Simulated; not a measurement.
# Counting the atoms in a cell of YIn₃

YIn₃, cubic, space group Pm3̄m (No. 221), a = 4.567 Å. The picture shows the structure after relaxing cell and atoms with PBEsol.

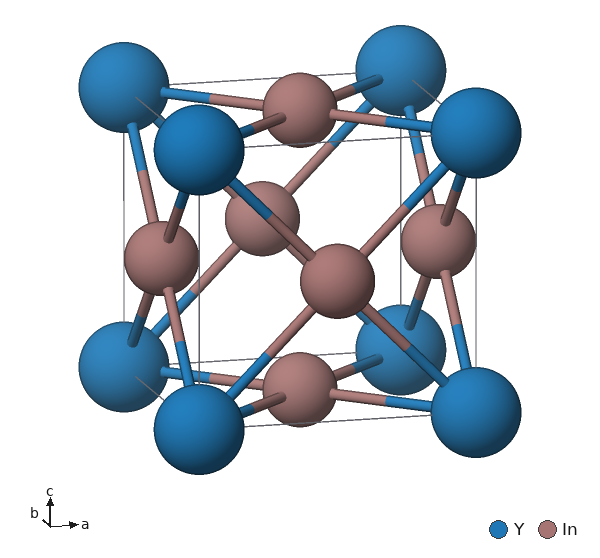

The picture shows more atoms than one cell owns: a corner is shared by eight cells, an edge by four and a face by two. That gives:

| element | place | drawn | share of each | atoms |
| --- | --- | --- | --- | --- |
| Y | at a corner | 8 | 1/8 | 1 |
| In | on a face | 6 | 1/2 | 3 |

So the cell holds 1 Y and 3 In, which is one formula unit of YIn₃.

Its volume is 95.27 Å³ and the atoms in it weigh 433.36 u, so the density is 433.36 × 1.6605 / 95.27 = 7.55 g/cm³.

The run says nothing on whether this crystal structure is the stable one.

The run (cell relaxation, PBEsol, YIn3, 4 atoms, k-mesh 8×8×8, cutoff 420 eV) took 4.8 s on 4 threads of Intel Xeon Platinum 8375C at 2.90GHz (Ice Lake), shared host.
